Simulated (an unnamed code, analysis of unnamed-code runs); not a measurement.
# KPF6 (R-3): the host for defect calculations, part 4 of 4

Aim: the runs on the perfect crystal KPF6 (R-3) that a defect calculation needs first.

unnamed code; plane-wave PAW DFT, PBEsol; relaxation of the host's cell and atoms; PAW set soft_1 (the session's first sound run).

So far. Step 3 (Dielectric tensors of the host): The principal values of the electronic dielectric tensor are 1.89, 1.89 and 1.92. The principal values of the static dielectric tensor are 5.15, 7.50 and 7.50.

### 7. Defect free supercell relaxed from displaced atoms

This step: plane-wave PAW DFT, PBEsol; relaxation of the defect-free supercell from random displacements, a test of the host's stability; PAW set soft_1 (unnamed code).

File pristine.rattled/input.yaml:

```yaml
crystal:
  lattice:
    - [7.2998080818, 4.214546161, 4.715862171]
    - [-7.2998080818, 4.214546161, 4.715862171]
    - [0.0, -8.4290923221, 4.715862171]
  atoms:
    - { symbol: K, position: [0.25, 0.25, 0.25] }
    - { symbol: P, position: [0.0, 0.0, 0.0] }
    - { symbol: F, position: [0.1244320694, 0.4624187364, 0.1136652218] }
    - { symbol: F, position: [0.1136652218, 0.1244320694, 0.4624187364] }
    - { symbol: F, position: [0.0375812636, 0.3863347782, 0.3755679306] }
    - { symbol: F, position: [0.3863347782, 0.3755679306, 0.0375812636] }
    - { symbol: F, position: [0.3755679306, 0.0375812636, 0.3863347782] }
    - { symbol: F, position: [0.4624187364, 0.1136652218, 0.1244320694] }
    - { symbol: K, position: [0.25, 0.25, 0.75] }
    - { symbol: P, position: [0.0, 0.0, 0.5] }
    - { symbol: F, position: [0.1244320694, 0.4624187364, 0.6136652218] }
    - { symbol: F, position: [0.1136652218, 0.1244320694, 0.9624187364] }
    - { symbol: F, position: [0.0375812636, 0.3863347782, 0.8755679306] }
    - { symbol: F, position: [0.3863347782, 0.3755679306, 0.5375812636] }
    - { symbol: F, position: [0.3755679306, 0.0375812636, 0.8863347782] }
    - { symbol: F, position: [0.4624187364, 0.1136652218, 0.6244320694] }
    - { symbol: K, position: [0.25, 0.75, 0.25] }
    - { symbol: P, position: [0.0, 0.5, 0.0] }
    - { symbol: F, position: [0.1244320694, 0.9624187364, 0.1136652218] }
    - { symbol: F, position: [0.1136652218, 0.6244320694, 0.4624187364] }
    - { symbol: F, position: [0.0375812636, 0.8863347782, 0.3755679306] }
    - { symbol: F, position: [0.3863347782, 0.8755679306, 0.0375812636] }
    - { symbol: F, position: [0.3755679306, 0.5375812636, 0.3863347782] }
    - { symbol: F, position: [0.4624187364, 0.6136652218, 0.1244320694] }
    - { symbol: K, position: [0.25, 0.75, 0.75] }
    - { symbol: P, position: [0.0, 0.5, 0.5] }
    - { symbol: F, position: [0.1244320694, 0.9624187364, 0.6136652218] }
    - { symbol: F, position: [0.1136652218, 0.6244320694, 0.9624187364] }
    - { symbol: F, position: [0.0375812636, 0.8863347782, 0.8755679306] }
    - { symbol: F, position: [0.3863347782, 0.8755679306, 0.5375812636] }
    - { symbol: F, position: [0.3755679306, 0.5375812636, 0.8863347782] }
    - { symbol: F, position: [0.4624187364, 0.6136652218, 0.6244320694] }
    - { symbol: K, position: [0.75, 0.25, 0.25] }
    - { symbol: P, position: [0.5, 0.0, 0.0] }
    - { symbol: F, position: [0.6244320694, 0.4624187364, 0.1136652218] }
    - { symbol: F, position: [0.6136652218, 0.1244320694, 0.4624187364] }
    - { symbol: F, position: [0.5375812636, 0.3863347782, 0.3755679306] }
    - { symbol: F, position: [0.8863347782, 0.3755679306, 0.0375812636] }
    - { symbol: F, position: [0.8755679306, 0.0375812636, 0.3863347782] }
    - { symbol: F, position: [0.9624187364, 0.1136652218, 0.1244320694] }
    - { symbol: K, position: [0.75, 0.25, 0.75] }
    - { symbol: P, position: [0.5, 0.0, 0.5] }
    - { symbol: F, position: [0.6244320694, 0.4624187364, 0.6136652218] }
    - { symbol: F, position: [0.6136652218, 0.1244320694, 0.9624187364] }
    - { symbol: F, position: [0.5375812636, 0.3863347782, 0.8755679306] }
    - { symbol: F, position: [0.8863347782, 0.3755679306, 0.5375812636] }
    - { symbol: F, position: [0.8755679306, 0.0375812636, 0.8863347782] }
    - { symbol: F, position: [0.9624187364, 0.1136652218, 0.6244320694] }
    - { symbol: K, position: [0.75, 0.75, 0.25] }
    - { symbol: P, position: [0.5, 0.5, 0.0] }
    - { symbol: F, position: [0.6244320694, 0.9624187364, 0.1136652218] }
    - { symbol: F, position: [0.6136652218, 0.6244320694, 0.4624187364] }
    - { symbol: F, position: [0.5375812636, 0.8863347782, 0.3755679306] }
    - { symbol: F, position: [0.8863347782, 0.8755679306, 0.0375812636] }
    - { symbol: F, position: [0.8755679306, 0.5375812636, 0.3863347782] }
    - { symbol: F, position: [0.9624187364, 0.6136652218, 0.1244320694] }
    - { symbol: K, position: [0.75, 0.75, 0.75] }
    - { symbol: P, position: [0.5, 0.5, 0.5] }
    - { symbol: F, position: [0.6244320694, 0.9624187364, 0.6136652218] }
    - { symbol: F, position: [0.6136652218, 0.6244320694, 0.9624187364] }
    - { symbol: F, position: [0.5375812636, 0.8863347782, 0.8755679306] }
    - { symbol: F, position: [0.8863347782, 0.8755679306, 0.5375812636] }
    - { symbol: F, position: [0.8755679306, 0.5375812636, 0.8863347782] }
    - { symbol: F, position: [0.9624187364, 0.6136652218, 0.6244320694] }
basis:
  ecutwfc: 420
  xc_grid: 2
hamiltonian:
  xc: pbesol
  pseudopotentials: { kind: paw, paw: { folder: soft_1 }, xc_functional: pbe }
kpoints:
  mp_grid: { grid: [1, 1, 1] }
scf:
  occupations: { method: fermi_dirac, width: 0.01 }
  max_iter: 80
output:
  forces: true
relax:
  f_tol: 0.01
  max_steps: 120
  random_displacement: { amplitude: 0.08, seed: 9317 }
checkpoint:
  write: "../pristine.rattled.run"
  compress: false
  write_wavefunctions: false
  write_every: 100000
```

Run with:

```
dft run input.yaml --threads 4 --pin off --max-ram 11304MiB --backend cpu --events-out ev --progress --plain --runs-dir out
```

Numbers of over 12 decimals in the logs are rounded to 6 here.

Output:

```text
[...]
Crystal: 64 atoms, lattice volume = 870.512 Å³
Basis set: ecut = 420 eV, 16965 PW (Γ), exchange–correlation on 144×144×144 points (8 copies of the dense FFT grid, shifted against one another)
Bands: 288, of which v1, the nominal top of the filled ones, is band 224 counted from 1 (223 counted from 0)
Symmetry: 1 space group operations
k-points: 1
[...]
SCF iter   1: F=—  HF=-56543.854393 eV  |F-HF|=—  |Δ(HF+E_count)|=         —  Δρ=7.13e-2  dr2=6.28e1  ethr=3.10e-3  ⟨swp⟩=9.0  Hψ=1535  notcnv=0  defer=3
[...]
SCF iter  10: F=-56514.671969 eV  HF=-56514.671968 eV  |F-HF|=6.32e-7  |Δ(HF+E_count)|=   5.26e-7  Δρ=9.60e-6  dr2=5.97e-7  ethr=5.58e-10  ⟨swp⟩=4.0  Hψ=1041  notcnv=0
SCF 1 converged in 10 iterations: F = -56514.671969 eV  dr2 = 5.97e-7
[...]
relax step   1: F+E_penalty+E_count = -56514.67196911 eV  Δ(F+E_penalty+E_count) = +0.000e0 eV  max|allowed force component| = 4.826e0 eV/Å  Δτ_max = 0.0000 Å  (10 SCF iters, dr2 threshold 2.50e-6 eV, accepted)
[...]
relax step   2: F+E_penalty+E_count = -56516.31229324 eV  Δ(F+E_penalty+E_count) = -1.640e0 eV  max|allowed force component| = 3.370e0 eV/Å  Δτ_max = 0.1922 Å  (7 SCF iters, dr2 threshold 1.00e-4 eV, accepted)
relax step   3: F+E_penalty+E_count = -56517.60938471 eV  Δ(F+E_penalty+E_count) = -1.297e0 eV  max|allowed force component| = 2.908e-1 eV/Å  Δτ_max = 0.1899 Å  (7 SCF iters, dr2 threshold 1.00e-4 eV, accepted)
relax step   4: F+E_penalty+E_count = -56517.66621490 eV  Δ(F+E_penalty+E_count) = -5.683e-2 eV  max|allowed force component| = 1.112e-2 eV/Å  Δτ_max = 0.0894 Å  (7 SCF iters, dr2 threshold 5.29e-6 eV, accepted)
relax step   5: F+E_penalty+E_count = -56517.66621522 eV  Δ(F+E_penalty+E_count) = -3.198e-7 eV  max|allowed force component| = 1.106e-2 eV/Å  Δτ_max = 0.0000 Å  (3 SCF iters, accepted)
relax step   6: F+E_penalty+E_count = -56517.66873276 eV  Δ(F+E_penalty+E_count) = -2.518e-3 eV  max|allowed force component| = 2.170e-3 eV/Å  Δτ_max = 0.0264 Å  (7 SCF iters, accepted)
SCF iter   1: F=—  HF=-56517.667010 eV  |F-HF|=—  |Δ(HF+E_count)|=         —  Δρ=1.56e-3  dr2=3.18e-3  ethr=7.11e-6  ⟨swp⟩=4.0  Hψ=657  notcnv=0  defer=56
[...]
SCF iter   6: F=-56517.669009 eV  HF=-56517.669009 eV  |F-HF|=5.18e-9  |Δ(HF+E_count)|=   2.51e-7  Δρ=3.06e-6  dr2=5.43e-8  ethr=2.23e-11  ⟨swp⟩=5.0  Hψ=939  notcnv=0
SCF 7 converged in 6 iterations: F = -56517.669009 eV  dr2 = 5.43e-8
relax step   7: F+E_penalty+E_count = -56517.66900924 eV  Δ(F+E_penalty+E_count) = -2.765e-4 eV  max|allowed force component| = 6.313e-3 eV/Å  Δτ_max = 0.0138 Å  (6 SCF iters, accepted)
SCF converged after 6 iterations
Free energy (F): -56517.669009 eV
[...]
Internal energy: -56517.669009 eV  (E = F + TS)
E sigma→0 (E₀):  -56517.669009 eV
Fermi energy:    4.116445 eV
[...]
--- Forces (eV/Å), atoms counted from 1 ---
  atom   1  K     -0.00030188    -0.00043504     0.00149082
  atom   2  P     -0.00472524    -0.00129647     0.00028748
  atom   3  F     -0.00184362     0.00022569    -0.00091429
  atom   4  F      0.00078384    -0.00145094    -0.00096953
  atom   5  F     -0.00131453    -0.00086135     0.00122451
  atom   6  F      0.00032585     0.00072949     0.00035643
  atom   7  F     -0.00031601     0.00082216    -0.00130513
  atom   8  F      0.00096347     0.00094501    -0.00129173
  atom   9  K      0.00005720     0.00077294     0.00005821
  atom  10  P     -0.00164889    -0.00161130    -0.00129347
  atom  11  F     -0.00234369     0.00001483    -0.00012385
  atom  12  F      0.00116748     0.00040209    -0.00022567
  atom  13  F     -0.00133380    -0.00084791     0.00023808
  atom  14  F      0.00013385     0.00067822     0.00151417
  atom  15  F      0.00071184    -0.00063745     0.00042550
  atom  16  F      0.00009372     0.00038480    -0.00105894
  atom  17  K     -0.00005575    -0.00037625    -0.00070586
  atom  18  P      0.00525432     0.00036683     0.00363191
  atom  19  F      0.00118184    -0.00011684     0.00034349
  atom  20  F     -0.00036702    -0.00260211    -0.00139724
  atom  21  F     -0.00028352    -0.00027507     0.00082238
  atom  22  F     -0.00061560     0.00096963     0.00093957
  atom  23  F      0.00288068    -0.00024137     0.00166513
  atom  24  F     -0.00048170     0.00066905    -0.00041625
  atom  25  K      0.00119852    -0.00008446     0.00038902
  atom  26  P      0.00284056     0.00201150    -0.00422404
  atom  27  F     -0.00107266     0.00017698     0.00018378
  atom  28  F     -0.00088028    -0.00041883    -0.00056056
  atom  29  F      0.00047631     0.00021177     0.00009612
  atom  30  F     -0.00083085     0.00037386     0.00012695
  atom  31  F     -0.00055369     0.00095741    -0.00025739
  atom  32  F      0.00109964     0.00032419     0.00024025
  atom  33  K     -0.00045730    -0.00065082     0.00163734
  atom  34  P      0.00028652     0.00248667    -0.00329264
  atom  35  F      0.00017868    -0.00021544     0.00067628
  atom  36  F      0.00019444    -0.00171306    -0.00146683
  atom  37  F      0.00044811     0.00019764     0.00116741
  atom  38  F     -0.00141376    -0.00026601    -0.00029590
  atom  39  F      0.00171148    -0.00025431     0.00080877
  atom  40  F      0.00154052     0.00111501    -0.00070811
[...]
atom  53  F     -0.00022960    -0.00058636    -0.00005368
  atom  54  F      0.00029364    -0.00022811    -0.00042890
  atom  55  F      0.00158638    -0.00064544     0.00111260
  atom  56  F     -0.00089727     0.00044456    -0.00106518
  atom  57  K      0.00015349     0.00086290    -0.00108154
  atom  58  P     -0.00437089    -0.00026748    -0.00450667
  atom  59  F     -0.00172149     0.00046122    -0.00167685
  atom  60  F      0.00017679    -0.00002549    -0.00001919
  atom  61  F     -0.00220470    -0.00273430     0.00297450
  atom  62  F     -0.00000104     0.00160732     0.00156756
  atom  63  F     -0.00109820     0.00042806    -0.00025017
  atom  64  F     -0.00083722    -0.00038183     0.00048690
  max |Σ_I F_I| component: 1.59e-5 eV/Å
--- Relaxed structure (7 steps of the walk, 7 accepted, 0 SCFs on fresh bases) ---
  F+E_penalty+E_count = -56517.66900924 eV   max|allowed force component| = 6.313e-3 eV/Å
  atoms:
    - { symbol: K, position: [0.248644, 0.250715, 0.249363] }
    - { symbol: P, position: [-0.001366, 0.000670, -0.000489] }
    - { symbol: F, position: [0.122534, 0.463010, 0.113856] }
    - { symbol: F, position: [0.113152, 0.124420, 0.461906] }
    - { symbol: F, position: [0.036230, 0.386208, 0.375661] }
    - { symbol: F, position: [0.384299, 0.377035, 0.036988] }
    - { symbol: F, position: [0.374925, 0.038457, 0.384988] }
    - { symbol: F, position: [0.461089, 0.115126, 0.123181] }
    - { symbol: K, position: [0.248705, 0.250723, 0.749490] }
    - { symbol: P, position: [-0.001357, 0.000794, 0.499526] }
    - { symbol: F, position: [0.122332, 0.462996, 0.613815] }
    - { symbol: F, position: [0.113097, 0.124347, 0.961911] }
    - { symbol: F, position: [0.036452, 0.386151, 0.875708] }
    - { symbol: F, position: [0.384220, 0.377159, 0.537031] }
    - { symbol: F, position: [0.375045, 0.038354, 0.885008] }
    - { symbol: F, position: [0.461045, 0.115301, 0.623128] }
    - { symbol: K, position: [0.248815, 0.750713, 0.249436] }
    - { symbol: P, position: [-0.001139, 0.500642, -0.000614] }
    - { symbol: F, position: [0.122289, 0.963105, 0.114016] }
    - { symbol: F, position: [0.113223, 0.624338, 0.461792] }
    - { symbol: F, position: [0.036153, 0.886280, 0.375829] }
    - { symbol: F, position: [0.384142, 0.876994, 0.037003] }
    - { symbol: F, position: [0.374978, 0.538390, 0.384910] }
    - { symbol: F, position: [0.461318, 0.615159, 0.123100] }
    - { symbol: K, position: [0.248594, 0.750794, 0.749339] }
    - { symbol: P, position: [-0.001312, 0.500690, 0.499378] }
    - { symbol: F, position: [0.122306, 0.963116, 0.613965] }
    - { symbol: F, position: [0.113372, 0.624287, 0.961786] }
    - { symbol: F, position: [0.036250, 0.886183, 0.875867] }
    - { symbol: F, position: [0.384143, 0.877151, 0.537026] }
    - { symbol: F, position: [0.375197, 0.538341, 0.884950] }
    - { symbol: F, position: [0.461112, 0.615321, 0.623035] }
    - { symbol: K, position: [0.748671, 0.250626, 0.249329] }
    - { symbol: P, position: [0.498675, 0.000668, -0.000523] }
    - { symbol: F, position: [0.622475, 0.462972, 0.113832] }
    - { symbol: F, position: [0.613088, 0.124511, 0.461818] }
    - { symbol: F, position: [0.536237, 0.386293, 0.375711] }
    - { symbol: F, position: [0.884382, 0.376980, 0.036985] }
    - { symbol: F, position: [0.874969, 0.038460, 0.385097] }
    - { symbol: F, position: [0.960994, 0.115159, 0.123161] }
    - { symbol: K, position: [0.748783, 0.250774, 0.749460] }
    - { symbol: P, position: [0.498606, 0.000834, 0.499418] }
    - { symbol: F, position: [0.622389, 0.463237, 0.613848] }
    - { symbol: F, position: [0.613202, 0.124336, 0.961936] }
    - { symbol: F, position: [0.536365, 0.386163, 0.875691] }
    - { symbol: F, position: [0.884150, 0.377029, 0.536937] }
    - { symbol: F, position: [0.874958, 0.038246, 0.885014] }
    - { symbol: F, position: [0.961137, 0.115306, 0.623246] }
    - { symbol: K, position: [0.748781, 0.750650, 0.249481] }
    - { symbol: P, position: [0.498832, 0.500663, -0.000610] }
    - { symbol: F, position: [0.622297, 0.962980, 0.113933] }
    - { symbol: F, position: [0.613142, 0.624455, 0.461711] }
    - { symbol: F, position: [0.536188, 0.886368, 0.375726] }
    - { symbol: F, position: [0.884156, 0.877004, 0.037119] }
    - { symbol: F, position: [0.875042, 0.538375, 0.384918] }
    - { symbol: F, position: [0.961305, 0.615129, 0.123072] }
    - { symbol: K, position: [0.748615, 0.750777, 0.749548] }
    - { symbol: P, position: [0.498693, 0.500803, 0.499381] }
    - { symbol: F, position: [0.622300, 0.963215, 0.613877] }
    - { symbol: F, position: [0.613370, 0.624290, 0.961800] }
    - { symbol: F, position: [0.536250, 0.886206, 0.875746] }
    - { symbol: F, position: [0.884123, 0.877166, 0.537155] }
    - { symbol: F, position: [0.875211, 0.538261, 0.884918] }
    - { symbol: F, position: [0.961142, 0.615166, 0.623070] }
```

It took 35 s on 4 threads of Arm Neoverse V1, shared host; peak memory 1.1 GiB; 2.2 min of CPU time.

The steps of the relaxation:

```csv
step,energy less that of the first step (eV),largest force component (eV/Å)
1,0.0000,4.8264
2,-1.6403,3.3701
3,-2.9374,0.2908
4,-2.9942,0.0111
5,-2.9942,0.0111
6,-2.9968,0.0022
7,-2.9970,0.0063
```

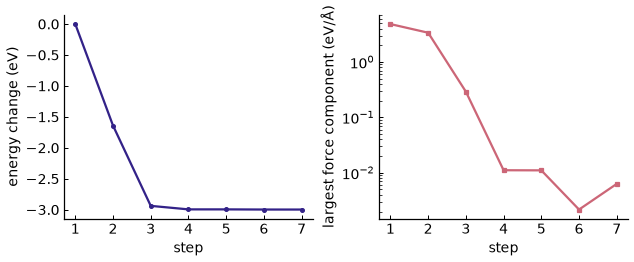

Energy and largest force along the relaxation.

The atoms that moved most (Å, from the sites as typed, ahead of the random displacement, the mean shift of all atoms taken out):

```csv
atom,dx,dy,dz,length
F28,0.014,0.001,0.000,0.014
F60,0.014,0.001,0.000,0.014
F62,-0.013,-0.001,0.000,0.013
F63,0.007,0.011,0.000,0.013
F32,-0.007,0.011,0.000,0.013
F19,-0.006,-0.011,0.000,0.013
F30,-0.013,0.000,0.000,0.013
F31,0.006,0.011,0.001,0.013
```

The relaxation ends 47 meV an atom lower than the displaced start, with a largest force component of 0.0063 eV/Å.

### 8. Summary of results

```
primitive cell vectors, lengths                                      : 4.829, 4.829, 4.829 Å
electronic dielectric constant                                       : principal values (1.89, 1.89, 1.92)
static dielectric constant                                           : principal values (5.15, 7.50, 7.50)
gap on the k-mesh of the response run (PBEsol)                       : 7.25 eV
supercell relaxed in its symmetry less the displaced and relaxed one : 0.000 eV
energy an atom at the zone centre alone less that on the dense mesh  : 0.001 eV
```

Step 7: The energy fell by 2.997 eV from the randomly displaced start; against the sites as typed, F28 ends farthest off, by 0.01 Å, once the mean shift is taken out. The displaced cell ends within 0.01 eV of the symmetric one relaxed in its symmetry, so no lower structure shows in this supercell. The k-mesh can miss the band edges, so this gap is an upper bound at this level. All at zero temperature.

[Logs are printed without paths, hosts, clocks, repeated set-up lines and the standing remarks that a program may print on its own settings, such as how far it seeks lower states.]

[Hosts, paths, dates, database ids (printed as entryN), source tags and the programs' standing remarks are cut or masked in the printed files.]

[Runs of the host that timed out are not shown.]

[For some hosts the program warned that the k-mesh of the response run may be too coarse for force constants and the static dielectric constant; such warnings are not always shown.]
